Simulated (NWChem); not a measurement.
# B3LYP/6-31G(d) (spherical functions) run of H2Se (hydrogen selenide)

Aim: energy and forces of H2Se (hydrogen selenide). 

The calculation is run with NWChem 7.3.0.

4 further runs of the same task are left out: 4 set aside as unsound or not needed. Runs told in other sessions of the task aren't counted.

**Measured values to compare with.**

NIST CCCBDB quotes, for the gas: dipole moment 0.63 D.

The runs below are set against these values where they give the same quantity.

## (1) The system as given

H2Se: 3 atoms, total charge 0, spin state singlet. SMILES: `[SeH2]`. The coordinates come from a PBE0-D4/def2-TZVP relaxation.

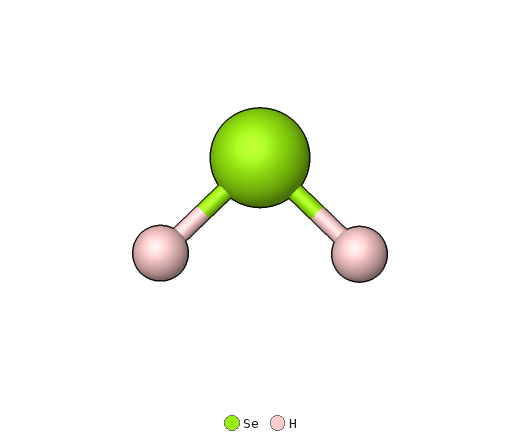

Viewed from a chosen angle; selenium green, hydrogen pink.

## (2) Energy and forces at B3LYP/6-31G(d) (spherical functions)

h2se.nw reads:

```
start h2se
title "H2Se"
memory total 2200 mb
charge 0

geometry units angstroms noautosym nocenter noautoz
  Se     0.560660    -0.274700     0.280190
  H      0.045430     1.091880     0.143880
  H     -0.606090    -0.817190    -0.424060
end

basis spherical bse
  * library 6-31G*
end

dft
  xc b3lyp
  mult 1
  grid xfine
  convergence energy 1e-08
  iterations 100
  mulliken
end

task dft gradient
```

The run is started by

```sh
$ nwchem h2se.nw > h2se.out
```

What it wrote:

```text
[...]
          Wavefunction type:  closed shell.
          No. of atoms     :     3
          No. of electrons :    36
[...]
          Charge           :     0
          Spin multiplicity:     1
[...]
          AO basis - number of functions:    36
[...]
              XC Information
              --------------
                         B3LYP Method XC Potential
                     Hartree-Fock (Exact) Exchange  0.200
                        Slater Exchange Functional  0.800 local
                    Becke 1988 Exchange Functional  0.720 non-local
              Lee-Yang-Parr Correlation Functional  0.810
                  VWN I RPA Correlation Functional  0.190 local
[...]
 d= 0,ls=0.0,diis     1  -2402.4605458676 -2.43D+03  1.33D-02  1.57D-01     0.6
[...]
 d= 0,ls=0.0,diis     8  -2402.4820514898 -4.32D-11  1.01D-06  1.03D-09     3.4
         Total DFT energy =    -2402.482051489812
      One electron energy =    -3393.127368620061
           Coulomb energy =     1053.748083476000
    Exchange-Corr. energy =      -87.887213351896
 Nuclear repulsion energy =       24.784447006145
[...]
      Total Density - Mulliken Population Analysis
     ---------------------------------------------
    Atom       Charge   Shell Charges
 -----------   ------   -------------------------------------------------------
    1 Se  34    34.23   2.00  2.00  6.00  2.00  5.99  1.60  3.21  0.30  1.07  6.92  2.93  0.23
    2 H    1     0.88   0.48  0.41
    3 H    1     0.88   0.48  0.41
[...]
  wavefunction    = closed shell
                         DFT ENERGY GRADIENTS
    atom               coordinates                        gradient
                 x          y          z           x          y          z
   1 Se      1.059494  -0.519108   0.529482   -0.006596   0.003230  -0.003297
   2 H       0.085850   2.063354   0.271894    0.002073  -0.005204   0.000580
   3 H      -1.145344  -1.544265  -0.801357    0.004524   0.001974   0.002716
[...]
```

Run time: 4.5 s. Hardware: 1 thread of Intel Xeon 6975P-C (Granite Rapids), shared host; peak memory 0.12 GiB.

## (3) What came out

Level: B3LYP/6-31G* (spherical functions).

| quantity | value |
| --- | --- |
| total energy | -2402.48205 Eh |
| dipole moment | 1.01 D |
| HOMO energy | -6.72 eV |
| LUMO energy | 0.06 eV |
| HOMO–LUMO gap | 6.78 eV |
| largest force on an atom | 0.414 eV/Å |

The largest force is 0.41 eV/Å: the shape isn't a stationary point for this species at this level. The measured dipole moment is 0.63 D (NIST CCCBDB); the computed value is 0.38 D (60 %) too high.
